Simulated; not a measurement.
# PH (triplet): from Hartree-Fock to the top rungs at distance P1–H2 = 2.292 Å, aug-cc-pVDZ, part 2 of 2

Gaussian basis; aug-cc-pVDZ, core rule «outside noble gas», up to 5 orbitals frozen. The steps go on from the part before.

### Step 11. CASSCF and MRCISD+Q, 6 electrons in 5 orbitals

Input file in.yaml:

```yaml
crystal:
  periodic: [false, false, false]
  atoms:
    - {symbol: P, position_ang: [0.000000, 0.000000, 0.000000]}
    - {symbol: H, position_ang: [0.000000, 0.000000, 2.292000]}
basis:
  gaussian: {orbitals: aug-cc-pVDZ}
magnetization: {spin_polarized: false, initial_magnetization: 2}
correlation: {method: fic_mrcisd_q, electrons: outside_noble_gas, active_space: {window: {electrons: 6, orbitals: 5}, shells: [{species: H, l: s, shell: 1}, {species: P, l: s, shell: 3}, {species: P, l: p, shell: 3}]}}
```

On the command line:

```bash
> dft run in.yaml --threads 1 --pin off --events-out ev --progress --plain --max-ram 2393MiB
```

Output (excerpt; [...] marks lines left out):

```text
Functional definition: HF
  name "HF"
  cite "Fock, Z. Phys. 61, 126 (1930) doi:10.1007/BF01340294"
  parent pbe
[...]
597 factors; integrals over basis functions are off by at most 2.1e-7 eV
[...]
mean field -9283.97427893 eV, -341.1797618469 hartree, gradient 8.5e-7 eV, S^2 2.000000; 4 other end points of the search recorded, 0 dependent functions left out
reference -9283.97427893 eV, -341.1797618469 hartree; 9, 7 occupied and 27, 29 virtual orbitals, 597 factors
state -9285.48465905 eV, -341.2352672925 hartree
contracted CI cycle   1: correlation 0.00000000 eV, 0.0000000000 hartree, residual 1.02e1 eV
contracted CI cycle   2: correlation -2.36705576 eV, -0.0869876949 hartree, residual 1.65e0 eV
contracted CI cycle   3: correlation -2.42671245 eV, -0.0891800375 hartree, residual 3.07e-1 eV
contracted CI cycle   4: correlation -2.42884374 eV, -0.0892583611 hartree, residual 7.64e-2 eV
contracted CI cycle   5: correlation -2.42896907 eV, -0.0892629668 hartree, residual 2.07e-2 eV
contracted CI cycle   6: correlation -2.42897691 eV, -0.0892632551 hartree, residual 4.60e-3 eV
contracted CI cycle   7: correlation -2.42897731 eV, -0.0892632696 hartree, residual 1.01e-3 eV
contracted CI cycle   8: correlation -2.42897733 eV, -0.0892632704 hartree, residual 2.29e-4 eV
state -9285.48465905 eV, -341.2352672925 hartree; corrected -9288.06961391 eV, -341.3302626314 hartree
Total energy: -9288.06961391 eV, -341.3302626314 hartree
Checks for a lower state left out: starts, orbital_swaps
```

Run time: 2.8 s. Hardware: 1 thread of Intel Xeon at 2.50GHz, shared host.

From the report: 24 determinants; active occupations 2.00, 1.73, 1.00, 1.00, 0.27.

### Step 12. CASSCF and NEVPT4(SD), 6 electrons in 5 orbitals

Input file in.yaml:

```yaml
crystal:
  periodic: [false, false, false]
  atoms:
    - {symbol: P, position_ang: [0.000000, 0.000000, 0.000000]}
    - {symbol: H, position_ang: [0.000000, 0.000000, 2.292000]}
basis:
  gaussian: {orbitals: aug-cc-pVDZ}
magnetization: {spin_polarized: false, initial_magnetization: 2}
correlation: {method: fic_nevpt4_sd, electrons: outside_noble_gas, active_space: {window: {electrons: 6, orbitals: 5}, shells: [{species: H, l: s, shell: 1}, {species: P, l: s, shell: 3}, {species: P, l: p, shell: 3}]}}
```

Launched as before.

Output:

```text
Functional definition: HF
  name "HF"
  cite "Fock, Z. Phys. 61, 126 (1930) doi:10.1007/BF01340294"
  parent pbe
  exchange = exact_x
  correlation = 0
597 factors; integrals over basis functions are off by at most 2.1e-7 eV
mean field evaluation 1: about -9283.5486 eV, gradient 5.5e0 eV
mean field evaluation 2: about -9283.5486 eV, gradient 5.5e0 eV
mean field evaluation 4: about -9283.9679 eV, gradient 7.6e-1 eV
mean field evaluation 8: about -9283.9743 eV, gradient 1.2e-4 eV
mean field evaluation 16: about -9274.7943 eV, gradient 2.9e-1 eV
mean field evaluation 32: about -9282.3222 eV, gradient 4.5e0 eV
mean field -9283.97427893 eV, -341.1797618469 hartree, gradient 8.5e-7 eV, S^2 2.000000; 4 other end points of the search recorded, 0 dependent functions left out
reference -9283.97427893 eV, -341.1797618469 hartree; 9, 7 occupied and 27, 29 virtual orbitals, 597 factors
state -9285.48465905 eV, -341.2352672925 hartree
state -9285.48465905 eV, -341.2352672925 hartree; corrected -9288.01569657 eV, -341.3282812058 hartree
Total energy: -9288.01569657 eV, -341.3282812058 hartree
Checks for a lower state left out: starts, orbital_swaps
```

It took 2.4 s on 1 thread of Intel Xeon at 2.50GHz, shared host.

From the report: 24 determinants; active occupations 2.00, 1.73, 1.00, 1.00, 0.27.

### Step 13. CASSCF and NEVPT2, 6 electrons in 5 orbitals

Input file in.yaml:

```yaml
crystal:
  periodic: [false, false, false]
  atoms:
    - {symbol: P, position_ang: [0.000000, 0.000000, 0.000000]}
    - {symbol: H, position_ang: [0.000000, 0.000000, 2.292000]}
basis:
  gaussian: {orbitals: aug-cc-pVDZ}
magnetization: {spin_polarized: false, initial_magnetization: 2}
correlation: {method: sc_nevpt2, electrons: outside_noble_gas, active_space: {window: {electrons: 6, orbitals: 5}, shells: [{species: H, l: s, shell: 1}, {species: P, l: s, shell: 3}, {species: P, l: p, shell: 3}]}}
```

Same command.

Output:

```text
Functional definition: HF
  name "HF"
  cite "Fock, Z. Phys. 61, 126 (1930) doi:10.1007/BF01340294"
  parent pbe
  exchange = exact_x
  correlation = 0
597 factors; integrals over basis functions are off by at most 2.1e-7 eV
mean field evaluation 1: about -9283.5486 eV, gradient 5.5e0 eV
mean field evaluation 2: about -9283.5486 eV, gradient 5.5e0 eV
mean field evaluation 4: about -9283.9679 eV, gradient 7.6e-1 eV
mean field evaluation 8: about -9283.9743 eV, gradient 1.2e-4 eV
mean field evaluation 16: about -9274.7943 eV, gradient 2.9e-1 eV
mean field evaluation 32: about -9282.3222 eV, gradient 4.5e0 eV
mean field -9283.97427893 eV, -341.1797618469 hartree, gradient 8.5e-7 eV, S^2 2.000000; 4 other end points of the search recorded, 0 dependent functions left out
reference -9283.97427893 eV, -341.1797618469 hartree; 9, 7 occupied and 27, 29 virtual orbitals, 597 factors
state -9285.48465905 eV, -341.2352672925 hartree
state -9285.48465905 eV, -341.2352672925 hartree; corrected -9287.43778165 eV, -341.3070432241 hartree
Total energy: -9287.43778165 eV, -341.3070432241 hartree
Checks for a lower state left out: starts, orbital_swaps
```

It took 1.8 s on 1 thread of Intel Xeon at 2.50GHz, shared host.

From the report: 24 determinants; active occupations 2.00, 1.73, 1.00, 1.00, 0.27.

### Step 14. Full CI

Input file in.yaml:

```yaml
crystal:
  periodic: [false, false, false]
  atoms:
    - {symbol: P, position_ang: [0.000000, 0.000000, 0.000000]}
    - {symbol: H, position_ang: [0.000000, 0.000000, 2.292000]}
basis:
  gaussian: {orbitals: aug-cc-pVDZ}
magnetization: {spin_polarized: false, initial_magnetization: 2}
correlation: {method: fci, electrons: outside_noble_gas}
```

The command is unchanged.

Output (excerpt; [...] marks lines left out):

```text
Functional definition: HF
  name "HF"
  cite "Fock, Z. Phys. 61, 126 (1930) doi:10.1007/BF01340294"
  parent pbe
[...]
597 factors; integrals over basis functions are off by at most 2.1e-7 eV
[...]
mean field -9283.97427893 eV, -341.1797618469 hartree, gradient 8.5e-7 eV, S^2 2.000000; 4 other end points of the search recorded, 0 dependent functions left out
[...]
unrestricted determinant -9285.00917476 eV, -341.2177935672 hartree, S^2 2.7101
5 core orbitals not correlated: weight in the atoms' cores, before any rotation towards them, 1.000 or more for the frozen orbitals, at most 0.000 for the correlated occupied ones
reference -9283.97427893 eV, -341.1797618469 hartree; 4, 2 occupied and 27, 29 virtual orbitals, 597 factors
state -9288.03224483 eV, -341.3288893432 hartree
Total energy: -9288.03224483 eV, -341.3288893432 hartree
```

It took 1.7 min on 1 thread of Intel Xeon at 2.50GHz, shared host; peak memory 0.58 GiB.

From the report: 5,037,396 determinants, symmetry A2.

### Step 15. How many determinants matter

Natural occupations of the FCI state about the gap (report; correlated orbitals 1 to 10): 1.941, 1.729, 0.989, 0.989, 0.256, 0.014, 0.014, 0.013, 0.013, 0.013. The count of effectively unpaired electrons, Σ n²(2 − n)², is 2.43; a single determinant of this spin has 2.

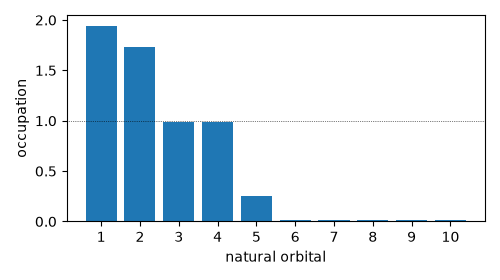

Natural occupations of the FCI state.

### Step 16. Misses and costs

The yardstick is full CI for this spin, exact in this basis with these frozen cores. Rows without a time come out of other runs: HF, MP2 and CCSD of CCSD(T), CCSDT of CCSDT(Q), CASSCF and MRCISD of the multireference runs. The times of RCCSD(T), UCCSD(T) include forces.

Differences are taken before rounding.

```tsv
method	energy from the lowest RHF (meV)	from FCI (meV)	time
RHF	0.0	+4058.0	
UHF	-1034.9	+3023.1	
RMP2	-2818.5	+1239.4	
UMP2	-3055.6	+1002.3	
CISD	-3655.6	+402.4	2.4 s
RCCSD	-3839.1	+218.9	
UCCSD	-3864.1	+193.8	
RCCSD(T)	-4003.2	+54.7	8 s
UCCSD(T)	-3975.3	+82.6	11 s
BCCD(T)	-3997.7	+60.2	7.5 s
RCCSDT	-4047.0	+11.0	
UCCSDT	-4049.8	+8.1	
RCCSDT(Q)	-4056.4	+1.5	17 s
UCCSDT(Q)	-4057.1	+0.9	18 s
CASSCF pair	-1477.9	+2580.1	
NEVPT2 pair	-3484.5	+573.5	2.2 s
MRCISD pair	-3934.7	+123.3	
MRCISD+Q pair	-4096.0	-38.1	2.7 s
CASSCF valence	-1510.4	+2547.6	
NEVPT2 valence	-3463.5	+594.5	1.8 s
NEVPT4(SD) valence	-4041.4	+16.5	2.4 s
MRCISD valence	-3939.4	+118.6	
MRCISD+Q valence	-4095.3	-37.4	2.8 s
FCI	-4058.0	0	1.7 min
```

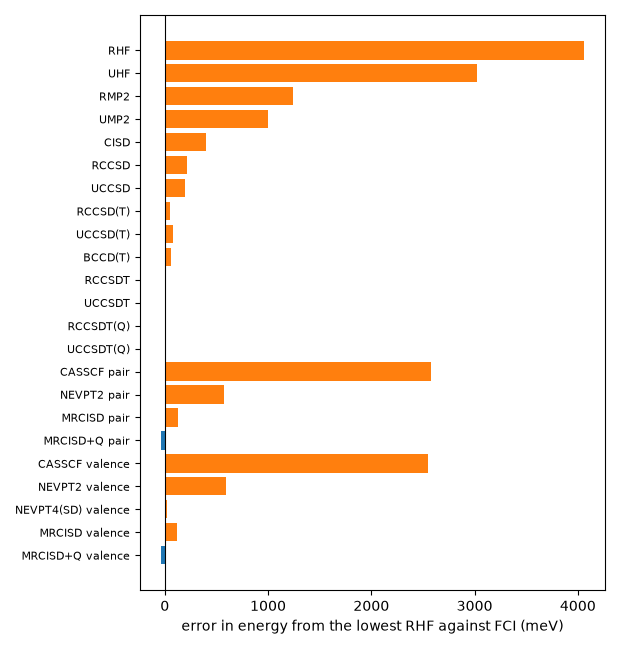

Deviations from FCI, method by method.

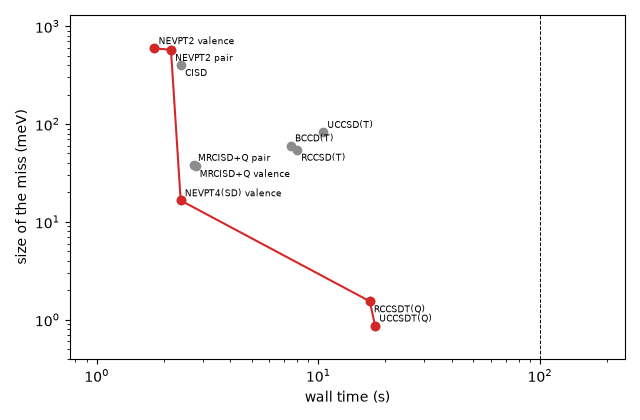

Accuracy for the time spent; red marks the levels that beat every quicker one drawn (of those quicker than the yardstick), and the dashed line is the time of FCI. Times are from a shared host.

### Step 17. Summary of results

The summary covers parts 1 to 2.

| quantity | value |
| --- | --- |
| FCI below the RHF energy | -4.0580 eV |
| RMP2 from FCI | +1239.4 meV |
| UMP2 from FCI | +1002.3 meV |
| RCCSD from FCI | +218.9 meV |
| RCCSD(T) from FCI | +54.7 meV |
| UCCSD(T) from FCI | +82.6 meV |
| RCCSDT(Q) from FCI | +1.5 meV |
| UCCSDT(Q) from FCI | +0.9 meV |
| NEVPT2 pair from FCI | +573.5 meV |
| MRCISD+Q pair from FCI | -38.1 meV |
| NEVPT2 valence from FCI | +594.5 meV |
| levels within 1 kcal/mol (43 meV) | RCCSDT, UCCSDT, RCCSDT(Q), UCCSDT(Q), MRCISD+Q pair, NEVPT4(SD) valence, MRCISD+Q valence |
| T1 diagnostic | 0.065 |
| effectively unpaired electrons | 2.43 |

What this shows: RCCSD(T) lands +54.7 meV from the yardstick (1.3 % of the correlation energy). CCSD(T) misses by +54.7 meV on the restricted determinant and by +82.6 meV on the unrestricted one; the two need not hold the same state or core. MRCISD+Q pair, MRCISD+Q valence fall below full CI: the +Q correction isn't variational, and the cores differ from full CI's. The occupations show some static correlation. Of the multireference levels listed NEVPT4(SD) valence comes nearest in total energy (+16.5 meV), which doesn't show that its space is the better one. These misses are within one basis, not against nature; the frozen cores of restricted and unrestricted runs differ, which can shift their rows.

UCCSDT(Q) reaches 0.9 meV from the reference in 18 s, where FCI took 1.7 min; the quickest level in the cost chart, NEVPT2 valence, takes 1.8 s and misses by 594.5 meV.
